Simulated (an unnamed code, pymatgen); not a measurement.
# Lattice constants of LaAlGe: measured and computed

LaAlGe (space group I4₁md, No. 109); a = 4.336 Å and c = 14.828 Å, as measured (Inorganic Chemistry 30, 4789 (1991)). The cell and the atoms were relaxed at zero pressure with six functionals in the unnamed code.

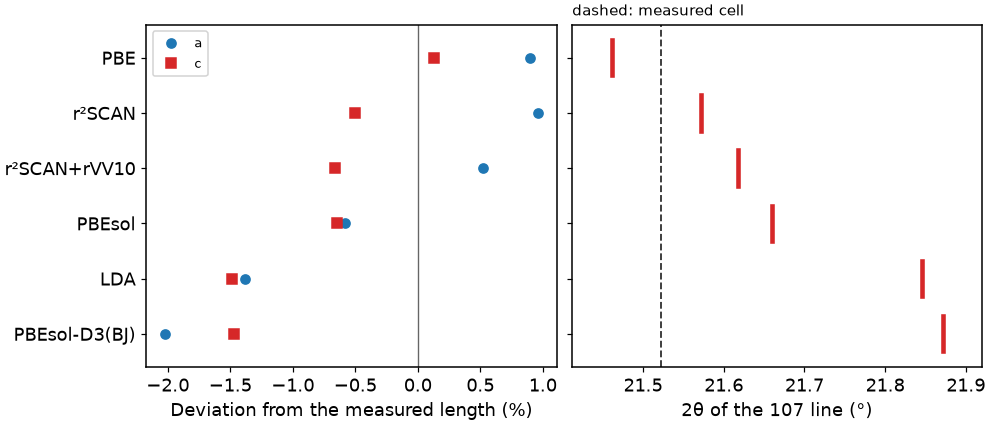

r²SCAN+rVV10 comes closest to the measured volume (+0.4 %); PBEsol-D3(BJ) gives the smallest cell (−5.4 %) and PBE the largest (+1.9 %). LDA, PBEsol and PBE follow in their usual order: LDA binds most strongly, PBE least. The dispersion correction in PBEsol-D3(BJ) makes the cell's volume 3.7 % smaller than with PBEsol alone. In a powder pattern that matters: with Mo Kα radiation (0.7107 Å) the (107) line stands at 21.52° for the measured cell and between 21.46° and 21.87° for the computed ones. The computed cells leave out thermal expansion and zero-point motion, which usually make a real cell slightly larger; the temperature of the measurement isn't recorded.

| functional | a (Å) | c (Å) | volume (%) |
| --- | --- | --- | --- |
| measured | 4.336 | 14.828 |  |
| PBEsol-D3(BJ) | 4.248 | 14.610 | −5.4 |
| LDA | 4.276 | 14.608 | −4.2 |
| PBEsol | 4.311 | 14.733 | −1.8 |
| r²SCAN+rVV10 | 4.359 | 14.730 | +0.4 |
| r²SCAN | 4.378 | 14.753 | +1.4 |
| PBE | 4.375 | 14.848 | +1.9 |

Wall times of the underlying runs (LaAlGe), all on 4 threads of Intel Xeon Platinum 8375C at 2.90GHz (Ice Lake), shared host:

| program | run | level | atoms | k-mesh | cutoff | wall time |
| --- | --- | --- | --- | --- | --- | --- |
| pymatgen | X-ray powder pattern | – | – | – | – | 2.8 s |
| unnamed code | cell relaxation | PBEsol | 6 | 11×11×11 | 420 eV | 69 s |
| unnamed code | cell relaxation | PBE | 6 | 11×11×11 | 420 eV | 58 s |
| unnamed code | cell relaxation | LDA | 6 | 11×11×11 | 420 eV | 56 s |
| unnamed code | cell relaxation | r2SCAN | 6 | 11×11×11 | 500 eV | 2.3 min |
| unnamed code | cell relaxation | r2SCAN+rVV10 | 6 | 11×11×11 | 500 eV | 2.1 min |
| unnamed code | cell relaxation | PBEsol-D3(BJ) | 6 | 11×11×11 | 420 eV | 56 s |
